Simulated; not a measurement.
**C (Fd-3m): H_i (10-fold void), q = 0**

Aim: the structure, spin and electronic states of H_i (10-fold void) in C (Fd-3m) with charge 0. The model is a cell of 128 host atoms with 1 H put in.

Method: plane-wave PAW DFT, PBEsol; relaxation and single points of a defect supercell.

### 1. Set-up

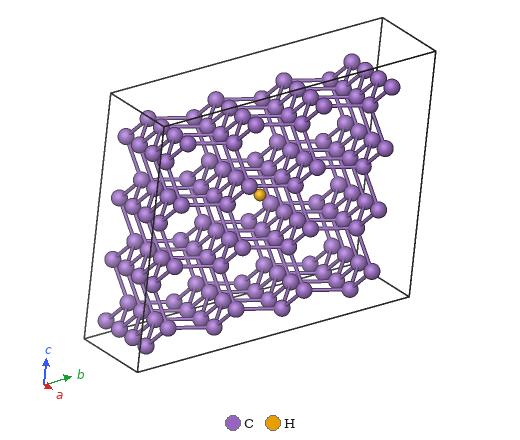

Start, viewed slightly off an axis; carbon purple, hydrogen orange.

The cell holds 129 atoms: 128 C and 1 H. Its edges and angles: a = 10.052 Å, b = 10.052 Å, c = 10.052 Å, α = 60.0°, β = 60.0°, γ = 60.0°. It derives from C (space group Fd-3m). Nearest the centre at fractional (0.188, 0.688, 0.688): H129 at 0.00 Å, C63 at 1.54 Å, C31 at 1.54 Å, C61 at 1.54 Å, C55 at 1.54 Å, C32 at 1.78 Å, C62 at 1.78 Å, C56 at 1.78 Å.

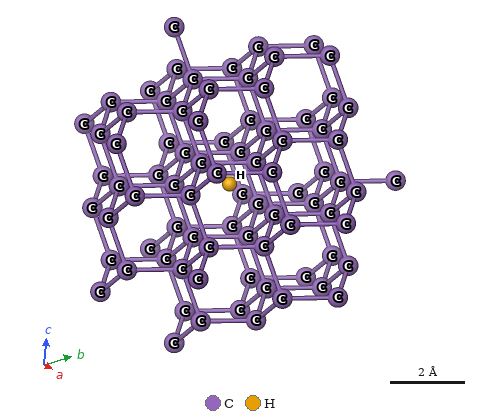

The atoms within 5 Å of the centre.

Screening for the image-charge correction: ε∞ = 5.87, ε0 = 5.87, from a response run on this crystal (DFPT, PBEsol) at that run's own cell.

The cell's shortest repeat is 10.1 Å.

Spin is on, and the cell's moment is fixed at 1 μB.

### 2. Relaxation, PBEsol

Each atom starts 0.05 Å or so off its site in a random direction: a symmetric start keeps its symmetry, and would miss off-centre moves and Jahn–Teller distortions. Forces are taken at one point at (¼, ¼, ¼). The electron count is odd, so at least one spin is unpaired; this run locks the moment at 1 μB.

q0_M1.relax/input.yaml reads:

```yaml
crystal:
  lattice:
    - [0.0, 7.107606, 7.107606]
    - [7.107606, 0.0, 7.107606]
    - [7.107606, 7.107606, 0.0]
  atoms:
    - { symbol: C, position: [0.0, 0.0, 0.0] }
    - { symbol: C, position: [0.0625, 0.0625, 0.0625] }
[... 2 atom lines left out ...]
    - { symbol: C, position: [0.0, 0.0, 0.5] }
    - { symbol: C, position: [0.0625, 0.0625, 0.5625] }
    - { symbol: C, position: [0.0, 0.0, 0.75] }
[... 9 atom lines left out ...]
    - { symbol: C, position: [0.0, 0.5, 0.0] }
    - { symbol: C, position: [0.0625, 0.5625, 0.0625] }
[... 3 atom lines left out ...]
    - { symbol: C, position: [0.0625, 0.5625, 0.5625] }
    - { symbol: C, position: [0.0, 0.5, 0.75] }
    - { symbol: C, position: [0.0625, 0.5625, 0.8125] }
    - { symbol: C, position: [0.0, 0.75, 0.0] }
[... 3 atom lines left out ...]
    - { symbol: C, position: [0.0, 0.75, 0.5] }
    - { symbol: C, position: [0.0625, 0.8125, 0.5625] }
    - { symbol: C, position: [0.0, 0.75, 0.75] }
    - { symbol: C, position: [0.0625, 0.8125, 0.8125] }
[... 2 atom lines left out ...]
    - { symbol: C, position: [0.25, 0.0, 0.25] }
[... 1 atom line left out ...]
    - { symbol: C, position: [0.25, 0.0, 0.5] }
    - { symbol: C, position: [0.3125, 0.0625, 0.5625] }
    - { symbol: C, position: [0.25, 0.0, 0.75] }
[... 1 atom line left out ...]
    - { symbol: C, position: [0.25, 0.25, 0.0] }
[... 5 atom lines left out ...]
    - { symbol: C, position: [0.25, 0.25, 0.75] }
    - { symbol: C, position: [0.3125, 0.3125, 0.8125] }
    - { symbol: C, position: [0.25, 0.5, 0.0] }
[... 3 atom lines left out ...]
    - { symbol: C, position: [0.25, 0.5, 0.5] }
    - { symbol: C, position: [0.3125, 0.5625, 0.5625] }
    - { symbol: C, position: [0.25, 0.5, 0.75] }
    - { symbol: C, position: [0.3125, 0.5625, 0.8125] }
    - { symbol: C, position: [0.25, 0.75, 0.0] }
[... 1 atom line left out ...]
    - { symbol: C, position: [0.25, 0.75, 0.25] }
    - { symbol: C, position: [0.3125, 0.8125, 0.3125] }
    - { symbol: C, position: [0.25, 0.75, 0.5] }
    - { symbol: C, position: [0.3125, 0.8125, 0.5625] }
    - { symbol: C, position: [0.25, 0.75, 0.75] }
    - { symbol: C, position: [0.3125, 0.8125, 0.8125] }
[... 14 atom lines left out ...]
    - { symbol: C, position: [0.5, 0.25, 0.75] }
[... 5 atom lines left out ...]
    - { symbol: C, position: [0.5, 0.5, 0.5] }
    - { symbol: C, position: [0.5625, 0.5625, 0.5625] }
    - { symbol: C, position: [0.5, 0.5, 0.75] }
[... 3 atom lines left out ...]
    - { symbol: C, position: [0.5, 0.75, 0.25] }
[... 1 atom line left out ...]
    - { symbol: C, position: [0.5, 0.75, 0.5] }
[... 1 atom line left out ...]
    - { symbol: C, position: [0.5, 0.75, 0.75] }
[... 7 atom lines left out ...]
    - { symbol: C, position: [0.75, 0.0, 0.75] }
[... 10 atom lines left out ...]
    - { symbol: C, position: [0.8125, 0.5625, 0.0625] }
[... 6 atom lines left out ...]
    - { symbol: C, position: [0.75, 0.75, 0.0] }
[... 5 atom lines left out ...]
    - { symbol: C, position: [0.75, 0.75, 0.75] }
    - { symbol: C, position: [0.8125, 0.8125, 0.8125] }
    - { symbol: H, position: [0.1875, 0.6875, 0.6875] }
  host:
    repeats: [4, 4, 4]
    atoms:
      - { symbol: C, position: [0.0, 0.0, 0.0] }
      - { symbol: C, position: [0.25, 0.25, 0.25] }
basis:
  ecutwfc: 420
  xc_grid: 2
hamiltonian:
  xc: pbesol
kpoints:
  mp_grid: { grid: [1, 1, 1], shift: [0.25, 0.25, 0.25] }
magnetization:
  spin_polarized: true
  initial_magnetization: 1
  spin_locking: { lock_magnetization: hard }
scf:
  occupations: { method: fixed }
  max_iter: 80
output:
  forces: true
  charged_corrections:
    epsilon: 5.87
    static_epsilon: 5.87
    defect_position: [0.1875, 0.6875, 0.6875]
relax:
  f_tol: 0.02
  max_steps: 80
  random_displacement: { amplitude: 0.05, seed: 18 }
checkpoint:
  write: "../q0_M1.relax.run"
  compress: false
  write_wavefunctions: true
  write_every: 100000
```

The run is started by

```sh
> dft run input.yaml --threads 8 --pin off --max-ram 22609MiB --backend cpu --events-out ev --progress --plain --runs-dir out
```

Numbers of over 12 decimals in the logs are rounded to 6 here.

Log:

```text
[... repeated set-up lines and file paths are left out, and long positions are rounded to six places ...]
Engine: dft, aarch64-unknown-linux-gnu
Pseudopotentials: kind: paw
Pseudopotential: C, paw, valence charge 4, recommended cutoff 420 eV (normal), C.paw
Pseudopotential: H, paw, valence charge 1, recommended cutoff 420 eV (normal), H.paw
Functional definition: PBEsol
  exchange = pbesol_x
  correlation = pbesol_c
Crystal: 129 atoms, lattice volume = 718.125 Å³
Basis set: ecut = 420 eV, 14163 PW (Γ), exchange–correlation on 144×144×144 points (8 copies of the dense FFT grid, shifted against one another)
Bands: 386, of which v1, the nominal top of the filled ones, is band 257 counted from 1 (256 counted from 0)
Symmetry: 1 space group operations
k-points: 1
Non-local potential: C, projectors of the file, l = 0: 2, l = 1: 2, l = 2: 1
Non-local potential: H, projectors of the file, l = 0: 2, l = 1: 1
PAW form: soft (Blöchl's): semilocal exchange-correlation on the pseudo side does not see the compensation charge
PAW frozen core: C, regenerated for the run's functional, and the local potential with it (the file was generated under x = pbe(κ = 0.804, μ = 0.219515), c = pbe(β = 0.066725))
PAW one-centre angular grid: C, 110 points (default); XC on 64 Gauss nodes
PAW one-centre angular grid: H, 110 points (default); XC on 64 Gauss nodes
Initial density: superposition of atomic densities (chi_scale 0.1, normalization cell)
Starting moments: Σ|m| = 1 μB on 129 of 129 sites
Initial wavefunctions: pseudopotential atomic-orbital guess
Functional: x = pbesol(κ = 0.804, μ = 0.123457), c = pbesol(β = 0.046)
SCF iter   1: F=—  HF=-31605.777101 eV  |F-HF|=—  |Δ(HF+E_count)|=         —  Δρ=7.13e-2 (↑7.12e-2 ↓7.13e-2)  dr2=1.02e2  dr2_m=2.31e-1  M=1.000 μB ∫|m|=1.002 μB  β_m=0.30  ethr=3.10e-3  ⟨swp⟩=4.0  Hψ=2600  notcnv=0  defer=240
preconditioner: auto → Resta (q_TF=auto, 2.580 Å⁻¹)  ε∞=4.3  [insulator: Δε(μ)=1.540 eV  Ē_g=17.252 eV  n_scr=180 (ndim 8)  ℏωp=31.4 eV  f_vac=0.000  ε∞_Penn≈4.3]
spin=Collinear: Resta preconditioning applied to the charge; magnetization (m = ρ↑ − ρ↓) channel mixes plain (no charge-response kernel on spin).
SCF iter   2: F=—  HF=-31590.196783 eV  |F-HF|=—  |Δ(HF+E_count)|=    1.56e1  Δρ=5.18e-2 (↑5.17e-2 ↓5.18e-2)  dr2=5.45e1  dr2_m=1.38e-1  M=1.000 μB ∫|m|=1.009 μB  β_m=0.65  ethr=3.10e-3  ⟨swp⟩=3.0  Hψ=1288  notcnv=0  defer=248
SCF iter   3: F=—  HF=-31571.018591 eV  |F-HF|=—  |Δ(HF+E_count)|=    1.92e1  Δρ=3.79e-3 (↑3.79e-3 ↓3.75e-3)  dr2=1.58e-1  dr2_m=3.27e-4  M=1.000 μB ∫|m|=1.109 μB  β_m=0.82  ethr=3.10e-3  ⟨swp⟩=2.5  Hψ=1063  notcnv=0  defer=243
SCF iter   4: F=—  HF=-31571.203131 eV  |F-HF|=—  |Δ(HF+E_count)|=   1.85e-1  Δρ=1.13e-3 (↑1.11e-3 ↓1.13e-3)  dr2=1.65e-2  dr2_m=6.36e-5  M=1.000 μB ∫|m|=1.070 μB  β_m=0.91  ethr=3.08e-5  ⟨swp⟩=2.5  Hψ=1247  notcnv=0  defer=255
SCF iter   5: F=—  HF=-31571.216608 eV  |F-HF|=—  |Δ(HF+E_count)|=   1.35e-2  Δρ=2.15e-4 (↑2.15e-4 ↓2.13e-4)  dr2=1.26e-3  dr2_m=4.35e-7  M=1.000 μB ∫|m|=1.070 μB  β_m=0.80  ethr=3.22e-6  ⟨swp⟩=2.0  Hψ=1048  notcnv=0  defer=255
SCF iter   6: F=—  HF=-31571.215636 eV  |F-HF|=—  |Δ(HF+E_count)|=   9.72e-4  Δρ=3.87e-5 (↑3.87e-5 ↓3.64e-5)  dr2=1.72e-5  dr2_m=2.38e-7  M=1.000 μB ∫|m|=1.071 μB  β_m=0.89  ethr=2.46e-7  ⟨swp⟩=2.0  Hψ=1030  notcnv=0  defer=243
SCF iter   7: F=-31571.215664 eV  HF=-31571.215664 eV  |F-HF|=8.50e-7  |Δ(HF+E_count)|=   2.83e-5  Δρ=1.09e-5 (↑1.03e-5 ↓1.09e-5)  dr2=2.25e-6  dr2_m=1.48e-8  M=1.000 μB ∫|m|=1.071 μB  ethr=1.95e-9  ⟨swp⟩=3.0  Hψ=1806  notcnv=0
SCF 1 converged in 7 iterations: F = -31571.215664 eV  dr2 = 2.25e-6
  greatest PAW one-centre occupation: 0.655 electrons in one spin orbital (limit 2), on the C atom at site 61 (counted from 0), in its partial waves of l = 0
relax step   1: F+E_penalty+E_count = -31571.21566350 eV  Δ(F+E_penalty+E_count) = +0.000e0 eV  max|allowed force component| = 3.264e0 eV/Å  Δτ_max = 0.0000 Å  (7 SCF iters, dr2 threshold 1.00e-5 eV, accepted)
[... the SCF cycles and remarks between the steps are left out from here to the last step ...]
relax step   2: F+E_penalty+E_count = -31577.52453207 eV  Δ(F+E_penalty+E_count) = -6.309e0 eV  max|allowed force component| = 1.626e0 eV/Å  Δτ_max = 0.0670 Å  (5 SCF iters, dr2 threshold 1.00e-4 eV, accepted)
relax step   3: F+E_penalty+E_count = -31578.96209436 eV  Δ(F+E_penalty+E_count) = -1.438e0 eV  max|allowed force component| = 8.642e-2 eV/Å  Δτ_max = 0.0427 Å  (5 SCF iters, dr2 threshold 1.00e-4 eV, accepted)
relax step   4: F+E_penalty+E_count = -31578.96373005 eV  Δ(F+E_penalty+E_count) = -1.636e-3 eV  max|allowed force component| = 5.942e-2 eV/Å  Δτ_max = 0.0053 Å  (5 SCF iters, dr2 threshold 4.67e-7 eV, accepted)
relax step   5: F+E_penalty+E_count = -31578.96411150 eV  Δ(F+E_penalty+E_count) = -3.814e-4 eV  max|allowed force component| = 5.143e-2 eV/Å  Δτ_max = 0.0098 Å  (5 SCF iters, accepted)
relax step   6: F+E_penalty+E_count = -31578.96435459 eV  Δ(F+E_penalty+E_count) = -2.431e-4 eV  max|allowed force component| = 8.972e-3 eV/Å  Δτ_max = 0.0052 Å  (4 SCF iters, dr2 threshold 1.25e-6 eV, accepted)
iter 1 solved again at ethr=3.19e-12 eV; its pass at ethr=3.10e-3 eV (dr2=1.64e-8 eV) is discarded
SCF iter   1: F=—  HF=-31578.964355 eV  |F-HF|=—  |Δ(HF+E_count)|=         —  Δρ=1.40e-6 (↑1.40e-6 ↓9.76e-7)  dr2=1.64e-8  dr2_m=2.15e-9  M=1.000 μB ∫|m|=1.076 μB  β_m=0.30  ethr=3.19e-12  ⟨swp⟩=1.0  Hψ=1728  notcnv=0  defer=244
iter 2 did not close the SCF: its close was put off for a magnetic moment that had not settled (scf_convergence_deferred on its scf_iter line)
SCF iter   2: F=-31578.964355 eV  HF=-31578.964355 eV  |F-HF|=7.28e-12  |Δ(HF+E_count)|=  6.66e-10  Δρ=1.03e-6 (↑1.03e-6 ↓7.31e-7)  dr2=8.92e-9  dr2_m=1.20e-9  M=1.000 μB ∫|m|=1.076 μB  β_m=0.65  ethr=3.19e-12  ⟨swp⟩=2.0  Hψ=1266  notcnv=0
SCF iter   3: F=-31578.964355 eV  HF=-31578.964355 eV  |F-HF|=0.00e0  |Δ(HF+E_count)|=   1.24e-9  Δρ=7.61e-8 (↑6.58e-8 ↓7.61e-8)  dr2=6.24e-11  dr2_m=1.37e-11  M=1.000 μB ∫|m|=1.076 μB  ethr=1.74e-12  ⟨swp⟩=1.0  Hψ=1820  notcnv=0
SCF 7 converged in 3 iterations: F = -31578.964355 eV  dr2 = 6.24e-11
relax step   7: F+E_penalty+E_count = -31578.96435459 eV  Δ(F+E_penalty+E_count) = -2.401e-9 eV  max|allowed force component| = 8.994e-3 eV/Å  Δτ_max = 0.0000 Å  (3 SCF iters, accepted)
NSCF: frozen V_eff on 1 k-points
the band table was solved once a step of the walk had ended and its energy, with any forces and stress, was formed, with the checks that follow a solve (3693 applications of the Hamiltonian). They found nothing against the state; [...]
SCF converged after 3 iterations
Magnetization: 1.0000 μB (257.0000 up, 256.0000 down)
Absolute magnetization: 1.0770 μB (∫|ρ↑−ρ↓|, with the PAW one-centre terms)
Spin contamination: 0.0015 ħ² per cell (⟨S²⟩ above its minimum at these occupations)
Per-site moments (μB) at R_I (Å): [(0.000192981, 0.634476), (0.000133478, 0.634113), (0.000279032, 0.634123), [... 126 left out ...]
Free energy (F): -31578.964355 eV
Harris-Foulkes:  -31578.964355 eV  (|F-HF|=0.00e0)
Internal energy: -31578.964355 eV  (E = F + TS)
E sigma→0 (E₀):  -31578.964355 eV
Fermi energy:    15.469600 (↑ 15.469600, ↓ 13.315888) eV
--- Per-component energies (eV) ---
  E_band       = 2289.530563
  E_kinetic    = 11863.502284
  E_local      = -7735.772070  (includes V_loc(G=0)·N_el)
  E_nonlocal   = 3424.727802
  E_hartree    = 1676.887062
  E_xc         = -6214.360966
  E_vxc        = -7739.601303  (∫ρ·V_xc dr)
  E_paw        = -12209.762974  (= ΣΔE_a)
  E_vpaw       = -877.100244  (= ΣTr[D̂ρ^β])
  E_aug_tail   = -0.000048  (compensation charges beyond the density's cutoff)
  E_ewald      = -22386.886309
  E_core_change = 2.700865  (= ΣΔE_core)
  E_smearing   = -0.000000  (= −TS)
  E_closure    = -0.000000  (closes the sum)
  Σ components = -31578.964355   (vs F -31578.964355, Δ=0.00e0)
--- Forces (eV/Å), atoms counted from 1 ---
  atom   1  C      0.00123003     0.00063228     0.00215062
  atom   2  C     -0.00051679    -0.00033700    -0.00161270
  [... 21 atoms left out ...]
  atom  24  C      0.00336965     0.00198589    -0.00598681
  [... 5 atoms left out ...]
  atom  30  C      0.00238336    -0.00475050     0.00503105
  atom  31  C      0.00376676     0.00460806     0.00398447
  atom  32  C     -0.00438244    -0.00062716     0.00167070
  [... 22 atoms left out ...]
  atom  55  C      0.00269251     0.00226742     0.00512475
  atom  56  C      0.00069445    -0.00357086     0.00312203
  [... 4 atoms left out ...]
  atom  61  C      0.00358570     0.00436027     0.00295451
  atom  62  C      0.00113124     0.00164767    -0.00453639
  atom  63  C      0.00504556     0.00460030     0.00464023
  [... 65 atoms left out ...]
  atom 129  H     -0.00145376    -0.00078833     0.00114524
  max |Σ_I F_I| component: 6.36e-6 eV/Å
--- Band table (eV) ---
  k-point 0 ↑: bands = ["-8.0909", "-7.2276", "-6.7372", "-6.6074", [... 378 left out ...] "24.5102", "24.5202", "24.5203", "24.5377"]
  k-point 0 ↓: bands = ["-8.0677", "-7.1998", "-6.6737", "-6.6000", [... 378 left out ...] "24.5206", "24.5303", "24.5304", "24.5417"]
--- Relaxed structure (7 steps of the walk, 7 accepted, 0 SCFs on fresh bases) ---
  F+E_penalty+E_count = -31578.96435459 eV   max|allowed force component| = 8.994e-3 eV/Å
  atoms:
    - { symbol: C, position: [0.000368, -0.000276, -0.000762] }
    - { symbol: C, position: [0.062934, 0.062243, 0.061749] }
    [... 21 atoms left out ...]
    - { symbol: C, position: [0.061102, 0.560359, 0.813678] }
    [... 5 atoms left out ...]
    - { symbol: C, position: [0.061097, 0.814162, 0.559875] }
    - { symbol: C, position: [-0.000419, 0.749952, 0.749463] }
    - { symbol: C, position: [0.060981, 0.814145, 0.813667] }
    [... 22 atoms left out ...]
    - { symbol: C, position: [0.250691, 0.498837, 0.749469] }
    - { symbol: C, position: [0.314890, 0.560232, 0.813666] }
    [... 4 atoms left out ...]
    - { symbol: C, position: [0.250693, 0.749957, 0.498345] }
    - { symbol: C, position: [0.314891, 0.814153, 0.559745] }
    - { symbol: C, position: [0.250674, 0.749927, 0.749440] }
    [... 65 atoms left out ...]
    - { symbol: H, position: [0.187661, 0.686938, 0.686487] }
```

The job ended after 2.7 min (8 threads of Arm Neoverse V2, shared host; peak memory 3.4 GiB; 15 min of CPU time).

Relaxation path:

| step | energy less that of the first step (eV) | largest force component (eV/Å) |
| --- | --- | --- |
| 1 | 0.0000 | 3.2642 |
| 2 | -6.3089 | 1.6260 |
| 3 | -7.7464 | 0.0864 |
| 4 | -7.7481 | 0.0594 |
| 5 | -7.7484 | 0.0514 |
| 6 | -7.7487 | 0.0090 |
| 7 | -7.7487 | 0.0090 |

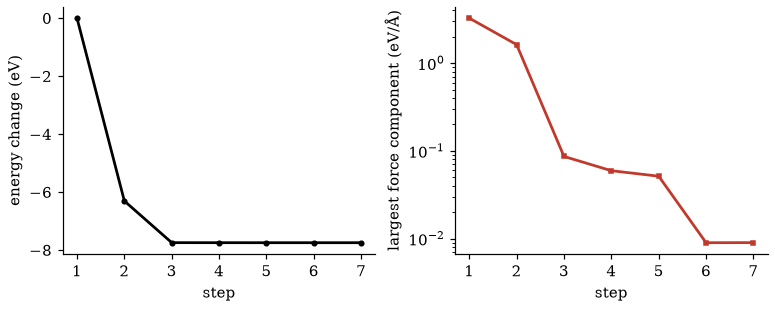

Energy and largest force along the relaxation.

The atoms that moved most (Å, from the sites as typed, ahead of the random displacement, the mean shift of all atoms taken out):

| atom | dx | dy | dz | length |
| --- | --- | --- | --- | --- |
| C56 | 0.000 | 0.028 | 0.000 | 0.028 |
| C62 | 0.000 | 0.000 | 0.028 | 0.028 |
| C32 | 0.028 | 0.000 | 0.000 | 0.028 |
| C24 | 0.001 | 0.001 | -0.026 | 0.026 |
| C30 | 0.001 | -0.026 | 0.001 | 0.026 |
| C54 | -0.026 | 0.001 | 0.001 | 0.026 |
| C60 | -0.009 | -0.009 | 0.012 | 0.017 |
| C128 | 0.012 | -0.009 | -0.009 | 0.017 |

The largest force component ends at 0.0090 eV/Å, within the tolerance of 0.02 eV/Å. The energy fell by 7.75 eV, counted from the randomly displaced start.

Neighbours of H129 at the end:

| atom | distance (Å) |
| --- | --- |
| C31 | 1.544 |
| C55 | 1.544 |
| C61 | 1.544 |
| C63 | 1.551 |
| C24 | 1.799 |
| C30 | 1.799 |
| C54 | 1.800 |
| C32 | 1.808 |
| C56 | 1.808 |
| C62 | 1.809 |

(Part 1 of 2 ends here.)

[Logs are printed without paths, hosts, clocks, repeated set-up lines and the standing remarks that a program may print on its own settings, such as how far it seeks lower states.]

[Hosts, paths, dates, database ids (printed as entryN), source tags and the programs' standing remarks are cut or masked in the printed files.]

[A defect's name tells the site on which it was built; relaxed atoms can leave that site.]

[For some hosts the program warned that the k-mesh of the response run may be too coarse for force constants and the static dielectric constant; such warnings are not shown here.]
